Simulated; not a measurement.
# Run report: Ba, band-structure calculation

System: Ba (Cmmm, 1 atom in the cell).
Method: DFT, PBEsol, PAW with the program's default frozen-core files, scalar-relativistic, no spin polarisation.

The structure derives from an entry of the Crystallography Open Database. It belongs to a series of runs on one base structure; here: functional pbesol, PAW files. Figures and captions count atoms from 1; the log counts them from 0 in places.

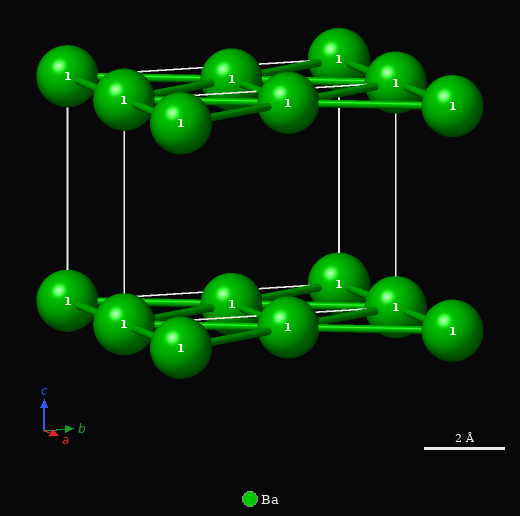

Figure 1. The input geometry (ball-and-stick view of the cell 2 times as large as that of the calculation, set on its symmetry axes, repeated 2 × 1 × 1, seen slightly off an axis; atoms are numbered from 1 in the order of the input). Near neighbours in the crystal (not all of them lie inside the picture): Ba has 6 Ba at 3.91 to 4.14 Å.

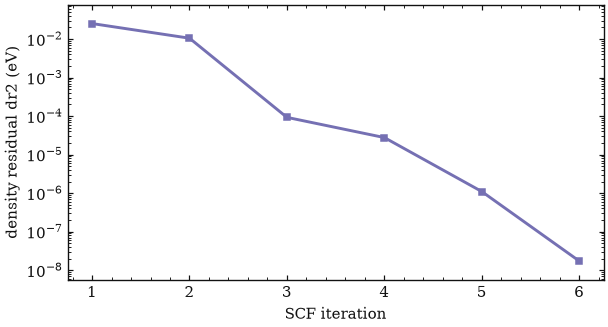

Figure 2. Convergence of the self-consistent field: density residual dr2 against the SCF iteration. The residual falls at every step.

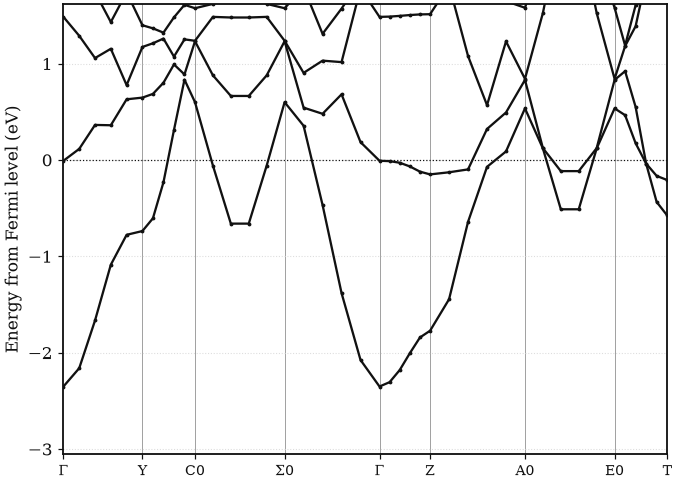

Figure 3. Band structure along Γ–Y–C0–Σ0–Γ–Z–A0–E0–T, with energies from the Fermi level. Bands cross the Fermi level: a metal at this level of theory.

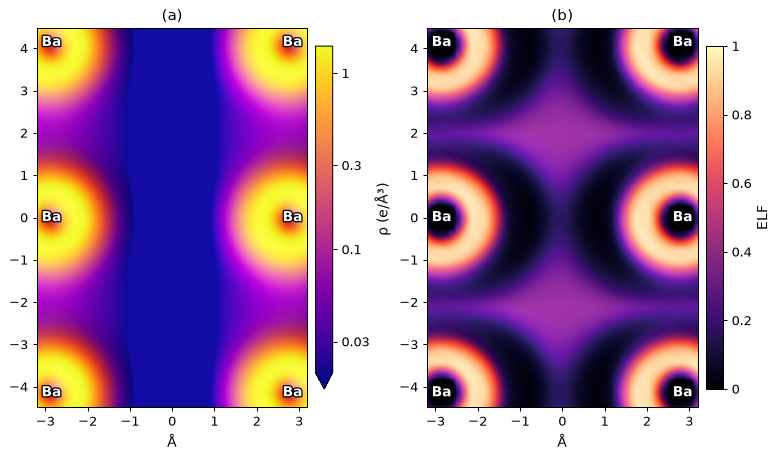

Figure 4. (a) valence pseudo-density; (b) electron localisation function on the (110) plane of the conventional cell. The section cuts through Ba sites. Ba–Ba (4.14 Å): ρ at the midpoint is about 0.06 e/Å³; the ELF is about 0.20 at the midpoint (no shared electron pair). Away from the nuclei the density in this plane falls to 0.01 e/Å³ at its lowest. The strong features right at Ba lie inside the PAW spheres (semicore, d or f shells) and say nothing about bonding. Core electrons are frozen (PAW), so the fields are smoothed inside the atomic spheres.

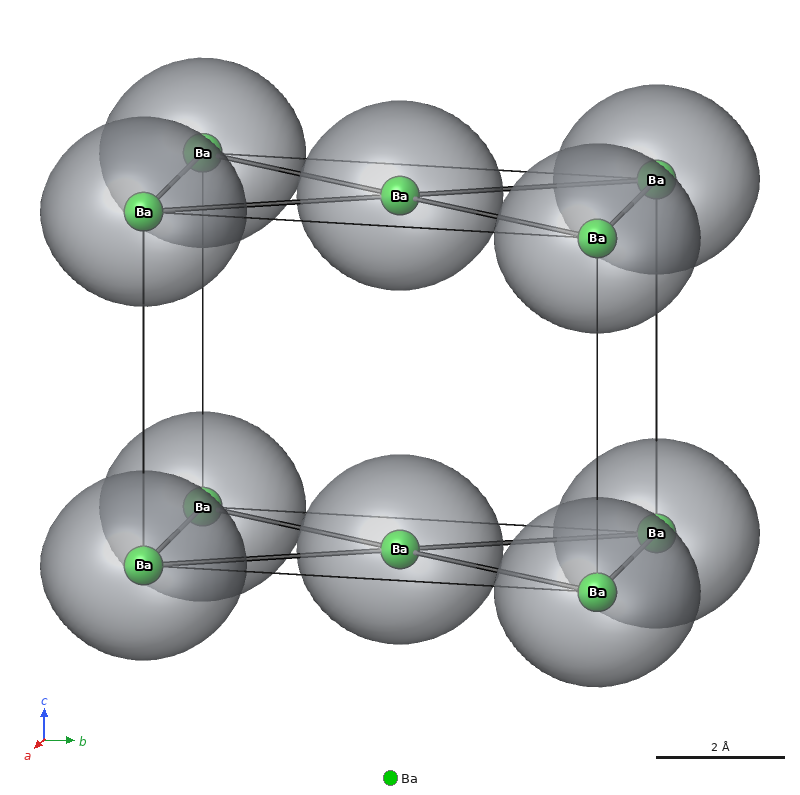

Figure 5. Isosurface of the valence pseudo-density at 0.1 e/Å³ (grey), seen slightly off an axis. Sticks mark near contacts. The outline is the cell set on symmetry axes. At this value the density breaks into separate islands; it holds about 80 % of the electrons treated as valence (semicore included). It is pinched off along the Ba–Ba (3.91 Å) and Ba–Ba (4.14 Å) contacts. On the grid the lowest density along these lines, outside the cores, is 0.07 e/Å³ (Ba–Ba, 3.91 Å) and 0.06 e/Å³ (Ba–Ba, 4.14 Å).

The input that produced these results follows, with the program's output.

Input file:
```yaml
crystal:
  lattice:
    - [1.955, -3.65, 0.0]
    - [1.955, 3.65, 0.0]
    - [0.0, 0.0, 5.7]
  atoms:
    - { symbol: Ba, position: [0.0, 0.0, 0.0] }
kpoints:
  mp_grid: { grid: [11, 11, 7] }
  band_path:
    path:
      - [0.0, 0.0, 0.0]
      - [-0.5, 0.5, 0.0]
      - [-0.3217212423, 0.6782787577, 0.0]
      - [0.3217212423, 0.3217212423, 0.0]
      - [0.0, 0.0, 0.0]
      - [0.0, 0.0, 0.5]
      - [0.3217212423, 0.3217212423, 0.5]
      - [-0.3217212423, 0.6782787577, 0.5]
      - [-0.5, 0.5, 0.5]
    npoints: 5
scf:
  occupations: { method: fermi_dirac, width: 0.03 }
hamiltonian:
  xc: pbesol
  pseudopotentials: { kind: paw }
output:
  forces: true
  stress: true
  eigenvalues: true
  efg: { contact_densities: true }
  write_density: true
  write_potential: true
  elf: true
  volumetric_format: npy
```

Run as:
```bash
dft run input.yaml --threads 1 --pin off --max-ram 2048MiB --backend cpu --events-out ev --progress --plain --runs-dir out
```

What the program printed:
```
Ba: output.efg is read without spin–orbit coupling, which moves field gradients at and beside such atoms by some per cent and up to a factor of two; PAW files take it under magnetization.noncollinear and magnetization.spin_orbit
Engine: dft, aarch64-unknown-linux-gnu
Pseudopotentials: kind: paw
Pseudopotential: Ba, paw, valence charge 10, recommended cutoff 420 eV (normal), Ba.paw
Functional definition: PBEsol
  exchange = pbesol_x
  correlation = pbesol_c
Crystal: 1 atoms, lattice volume = 81.348 Å³
Basis set: ecut = 420 eV, 1585 PW (Γ), exchange–correlation on 60×60×80 points (8 copies of the dense FFT grid, shifted against one another)
Bands: 9, of which v1, the nominal top of the filled ones, is band 5 counted from 1 (4 counted from 0)
Symmetry: 8 space group operations
Space group: Cmmm (ITA 65), of the structure as read, at distance tolerance 4.3e-5 Å
k-points: 144 of 847
Non-local potential: Ba, projectors of the file, l = 0: 3, l = 1: 2, l = 2: 2, l = 3: 2
PAW form: soft (Blöchl's): semilocal exchange-correlation on the pseudo side does not see the compensation charge
PAW frozen core: Ba, regenerated for the run's functional, and the local potential with it (the file was generated under x = pbe(κ = 0.804, μ = 0.2195149727645171), c = pbe(β = 0.06672455060314922))
PAW one-centre angular grid: Ba, 194 points (default); XC on 64 Gauss nodes
Initial density: superposition of atomic densities (neutral atoms: chi_scale 0, normalization atom), corrected by the library's trained network
Initial wavefunctions: pseudopotential atomic-orbital guess
Functional: x = pbesol(κ = 0.804, μ = 0.12345679012345678), c = pbesol(β = 0.046)
SCF iter   1: F=—  HF=-5862.000872 eV  |F-HF|=—  |Δ(HF+E_count)|=         —  Δρ=2.41e-3  dr2=2.52e-2  ethr=1.77e-3  ⟨swp⟩=8.8  Hψ=13730  notcnv=0
preconditioner: auto → none  [metal: Δε(μ)=0.013 eV  Ē_g=2.253 eV  σ=0.030 eV  W_gap=0.11  n_scr=8 (ndim 8)  ℏωp=5.8 eV  f_vac=0.000  D(μ)=3.14/eV (n_scr^D=22)  sad-step TF]
SCF iter   2: F=—  HF=-5861.998551 eV  |F-HF|=—  |Δ(HF+E_count)|=   2.32e-3  Δρ=1.50e-3  dr2=1.05e-2  ethr=2.52e-4  ⟨swp⟩=1.0  Hψ=2448  notcnv=0
SCF iter   3: F=—  HF=-5861.996647 eV  |F-HF|=—  |Δ(HF+E_count)|=   1.90e-3  Δρ=2.68e-4  dr2=9.26e-5  ethr=1.05e-4  ⟨swp⟩=2.7  Hψ=1967  notcnv=0
SCF iter   4: F=—  HF=-5861.996666 eV  |F-HF|=—  |Δ(HF+E_count)|=   1.94e-5  Δρ=9.24e-5  dr2=2.77e-5  ethr=9.26e-7  ⟨swp⟩=2.1  Hψ=2035  notcnv=0
SCF iter   5: F=—  HF=-5861.996664 eV  |F-HF|=—  |Δ(HF+E_count)|=   2.87e-6  Δρ=2.34e-5  dr2=1.10e-6  ethr=2.77e-7  ⟨swp⟩=1.7  Hψ=1554  notcnv=0
SCF iter   6: F=-5861.996663 eV  HF=-5861.996663 eV  |F-HF|=6.68e-9  |Δ(HF+E_count)|=   9.74e-8  Δρ=3.84e-6  dr2=1.73e-8  ethr=1.00e-9  ⟨swp⟩=9.7  Hψ=10609  notcnv=0
SCF 1 converged in 6 iterations: F = -5861.996663 eV  dr2 = 1.73e-8
  greatest PAW one-centre occupation: 0.959 electrons in one spin orbital (limit 2), on the Ba atom at site 0 (counted from 0), in its partial waves of l = 0
NSCF: frozen V_eff on 41 k-points
SCF converged after 6 iterations
Free energy (F): -5861.996663 eV
Harris-Foulkes:  -5861.996663 eV  (|F-HF|=6.68e-9)
Internal energy: -5861.986513 eV  (E = F + TS)
E sigma→0 (E₀):  -5861.991588 eV
Entropy (-TS):   -0.010150 eV (-10.150 meV/atom)
Fermi energy:    3.869392 eV
--- Per-component energies (eV) ---
  E_band       = -105.961777
  E_kinetic    = 166.725708
  E_local      = -511.371646  (includes V_loc(G=0)·N_el)
  E_nonlocal   = 58.614459
  E_hartree    = 174.989732
  E_xc         = -164.779936
  E_vxc        = -132.899940  (∫ρ·V_xc dr)
  E_paw        = -5140.534658  (= ΣΔE_a)
  E_vpaw       = -37.008684  (= ΣTr[D̂ρ^β])
  E_aug_tail   = -0.000002  (compensation charges beyond the density's cutoff)
  E_ewald      = -445.781603
  E_core_change = 0.151433  (= ΣΔE_core)
  E_smearing   = -0.010150  (= −TS)
  E_closure    = -0.000000  (closes the sum)
  Σ components = -5861.996663   (vs F -5861.996663, Δ=0.00e0)
--- Forces (eV/Å), atoms counted from 1 ---
  atom   1  Ba     0.00000000     0.00000000     0.00000000
  max |Σ_I F_I| component: 6.55e-32 eV/Å
--- Stress (GPa, compression-positive) ---
        1.955805       0.000000       0.000000
        0.000000       0.648688       0.000000
        0.000000       0.000000      -2.342358
  P = ⅓ Tr σ = 0.0874 GPa (0.874 kbar)
--- PAW observables at the nuclei: V_zz in 10²¹ V/m², potentials from the cell's mean, atoms counted from 1 ---
  atom   1  Ba V_zz =    +3.389910   η = 0.2054   by run symmetry: allowed
            electrostatic potential = -9616.200833 V   contact ρ = 2062690.004776 e/Å³
--- Band table (eV; the first three rows and the last of 144) ---
  k-point 0: bands = ["-25.2359", "-10.4593", "-9.9890", "-9.9074", "1.5181", "3.8606", "5.3536", "6.3255", "6.8356"]
  k-point 1: bands = ["-25.2358", "-10.4633", "-9.9889", "-9.9073", "1.6087", "3.8518", "5.3592", "6.3310", "6.6726"]
  k-point 2: bands = ["-25.2357", "-10.4721", "-9.9886", "-9.9070", "1.8378", "3.8086", "5.3715", "6.3300", "6.3434"]
  k-point 143: bands = ["-25.1687", "-10.6920", "-10.3721", "-10.0380", "3.2937", "3.6920", "6.1430", "6.3275", "7.2004"]
```

File rho_z.tsv:
```
# z_ang	rho[e/angstrom^3]
# format = dft-planar-average/11
# lattice	1.955000000	-3.650000000	0.000000000
# lattice	1.955000000	3.650000000	0.000000000
# lattice	0.000000000	0.000000000	5.700000000
# sites	1
# site	56	0.000000000	0.000000000	0.000000000
0.000000	3.694805e-1
0.142500	3.683295e-1
0.285000	3.622898e-1
0.427500	3.439291e-1
0.570000	3.055332e-1
0.712500	2.479138e-1
0.855000	1.829662e-1
0.997500	1.253271e-1
1.140000	8.291816e-2
1.282500	5.546891e-2
1.425000	3.880349e-2
1.567500	2.883318e-2
1.710000	2.281067e-2
1.852500	1.907033e-2
1.995000	1.665512e-2
2.137500	1.502703e-2
2.280000	1.389666e-2
2.422500	1.310902e-2
2.565000	1.258592e-2
2.707500	1.228531e-2
2.850000	1.218767e-2
2.992500	1.228531e-2
3.135000	1.258592e-2
3.277500	1.310902e-2
3.420000	1.389666e-2
3.562500	1.502703e-2
3.705000	1.665512e-2
3.847500	1.907033e-2
3.990000	2.281067e-2
4.132500	2.883318e-2
4.275000	3.880349e-2
4.417500	5.546891e-2
4.560000	8.291816e-2
4.702500	1.253271e-1
4.845000	1.829662e-1
4.987500	2.479138e-1
5.130000	3.055332e-1
5.272500	3.439291e-1
5.415000	3.622898e-1
5.557500	3.683295e-1
```

File v_z.tsv:
```
# z_ang	v_es[eV]	v_tot[eV]
# format = dft-planar-average/11
# xc	pbesol
# density_cutoff_ev	1680
# datasets	Ba=:simpson_from_first_knot:soft:shift=-1146388
# lattice	1.955000000	-3.650000000	0.000000000
# lattice	1.955000000	3.650000000	0.000000000
# lattice	0.000000000	0.000000000	5.700000000
# sites	1
# site	56	0.000000000	0.000000000	0.000000000
0.000000	-7.078168e0	-1.815220e1
0.142500	-6.857911e0	-1.783389e1
0.285000	-6.208131e0	-1.689435e1
0.427500	-5.160355e0	-1.537925e1
0.570000	-3.764786e0	-1.337648e1
0.712500	-2.104866e0	-1.101970e1
0.855000	-3.263687e-1	-8.505532e0
0.997500	1.352262e0	-6.082617e0
1.140000	2.716472e0	-4.000084e0
1.282500	3.706251e0	-2.367011e0
1.425000	4.444610e0	-1.095573e0
1.567500	5.037306e0	-8.477022e-2
1.710000	5.522150e0	7.099316e-1
1.852500	5.922999e0	1.323223e0
1.995000	6.252983e0	1.757461e0
2.137500	6.521846e0	2.076800e0
2.280000	6.735077e0	2.361677e0
2.422500	6.897375e0	2.593075e0
2.565000	7.011212e0	2.756114e0
2.707500	7.078934e0	2.852610e0
2.850000	7.101260e0	2.884648e0
2.992500	7.078934e0	2.852610e0
3.135000	7.011212e0	2.756114e0
3.277500	6.897375e0	2.593075e0
3.420000	6.735077e0	2.361677e0
3.562500	6.521846e0	2.076800e0
3.705000	6.252983e0	1.757461e0
3.847500	5.922999e0	1.323223e0
3.990000	5.522150e0	7.099316e-1
4.132500	5.037306e0	-8.477022e-2
4.275000	4.444610e0	-1.095573e0
4.417500	3.706251e0	-2.367011e0
4.560000	2.716472e0	-4.000084e0
4.702500	1.352262e0	-6.082617e0
4.845000	-3.263687e-1	-8.505532e0
4.987500	-2.104866e0	-1.101970e1
5.130000	-3.764786e0	-1.337648e1
5.272500	-5.160355e0	-1.537925e1
5.415000	-6.208131e0	-1.689435e1
5.557500	-6.857911e0	-1.783389e1
```

Summary:

| quantity | value |
| --- | --- |
| outcome | converged |
| space group (tolerance 0.01 Å) | Cmmm (65) |
| electrons treated | 10 |
| free energy | −5861.9967 eV |
| Fermi energy | 3.869 eV |
| pressure | 0.09 GPa |
| field gradient V_zz (10²¹ V/m²) | Ba 3.39 |
| electronic character | metal |
| largest force (length of the vector) | under 0.001 eV/Å |
| hardware | 1 thread of Arm Neoverse V1, 24 GiB of memory available, shared host |
| wall time | 12 s |
| peak memory | 0.45 GiB |

Notes:

The program warns: the field gradients leave out spin–orbit coupling.
